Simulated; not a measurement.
## Electronic structure of YbNi$_{4}$B (amorphous cell) in real space

```
CELL_PARAMETERS angstrom
6.17370 0.00000 0.00000
0.00000 6.17370 0.00000
0.00000 0.00000 6.17370
ATOMIC_POSITIONS crystal
B 0.46892 0.25639 0.35023
B 0.89527 0.54380 0.49950
B 0.49448 0.46097 0.79065
Ni 0.26829 0.15801 0.10025
Ni 0.20329 0.47177 0.30955
Ni 0.82007 0.52250 0.80920
Ni 0.82578 0.85667 0.57378
Ni 0.19439 0.51282 0.92873
Ni 0.86605 0.65111 0.20597
Ni 0.17846 0.70248 0.59483
Ni 0.53317 0.46434 0.10347
Ni 0.54825 0.55919 0.48918
Ni 0.48883 0.93362 0.38061
Ni 0.65890 0.20902 0.62096
Ni 0.02352 0.85907 0.91498
Yb 0.15702 0.18610 0.63109
Yb 0.51503 0.86394 0.90054
Yb 0.84850 0.17583 0.17303
```

Not relaxed (largest force 0.8 eV/Å); no Hubbard U on the f states and no spin–orbit coupling; the program warned that a starting moment wasn't kept; spin-polarised, but the moments vanished.

The calculation used an electronic-structure code, DFT PBE, scalar-relativistic, plane waves, PAW.

Core electrons are frozen (PAW), and the valence fields are smoothed inside the atomic spheres.

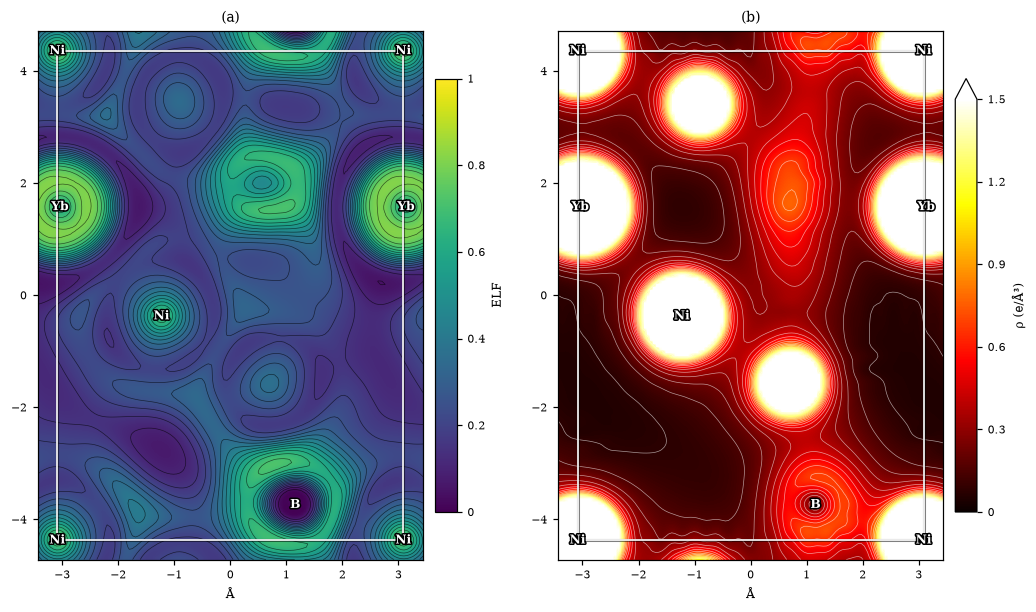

Figure 1. (a) electron localisation function; (b) valence charge density (pseudo) on the (101) plane of the calculation cell.

What do the fields say about this system?

Answer. The plane passes through B, Ni and Yb nuclei. Atoms just off the plane (B, 0.5 Å away and Ni, 0.5 Å away) can leave unmarked features too. Ni–B (2.03 Å): the density is about 0.61 e/Å³ at the midpoint; the ELF peaks at about 0.65 in the valence shell of B, 0.7 Å from its nucleus, and is about 0.35 at the midpoint. Between the atoms the lowest density in this plane is 0.05 e/Å³. The features right at Ni and Yb lie inside the PAW spheres, where the map follows smoothed inner orbitals and isn't to be read closely.

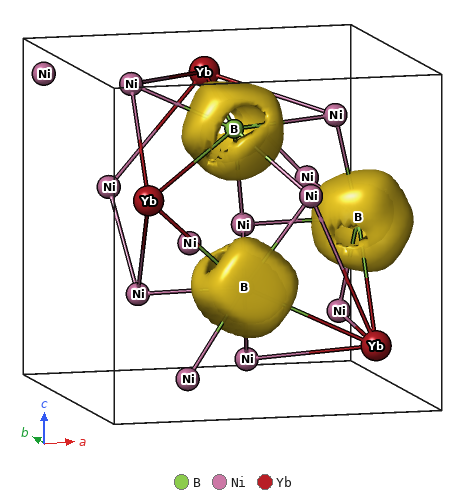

Figure 2. Isosurface of the electron localisation function at 0.6 (yellow), seen at an oblique angle. Only the valence region is drawn (cores and ρ < 0.01 e/Å³ removed). Sticks mark near contacts.

Where are the electrons localised?

Answer. At this value the surface marks out three regions wrapped around B (the valence shell of each), counted in one cell of 18 atoms. Regions shared between cells count once. Along the contacts the grid gives the following. Ni–B (1.94 Å): the ELF peaks at about 0.70 in the valence shell of B, 0.7 Å from its nucleus, and is about 0.40 at the midpoint. Ni–Ni (2.27 Å): the ELF is about 0.25 at the midpoint: no shared electron pair shows on this line.

Which way does charge flow, and how much by Bader's partition?

Answer. Electrons move from Yb towards B and Ni. Bader charges: B −0.35 to −0.28, Ni −0.50 to −0.04 and Yb +1.30 e.

Does the calculation give a band gap?

Answer. It is metallic or semimetallic at this level of theory: no gap opens.

Run time: the PBE single point behind this (18 atoms in its input) took 94 s of wall time on 8 threads of Arm Neoverse V1, with a peak memory of 2.4 GiB. The command was `dft run input.yaml --threads 8 --pin off --max-ram 14336MiB --backend cpu --events-out ev --progress --plain --runs-dir out`. The host was shared, and the program was a development build.
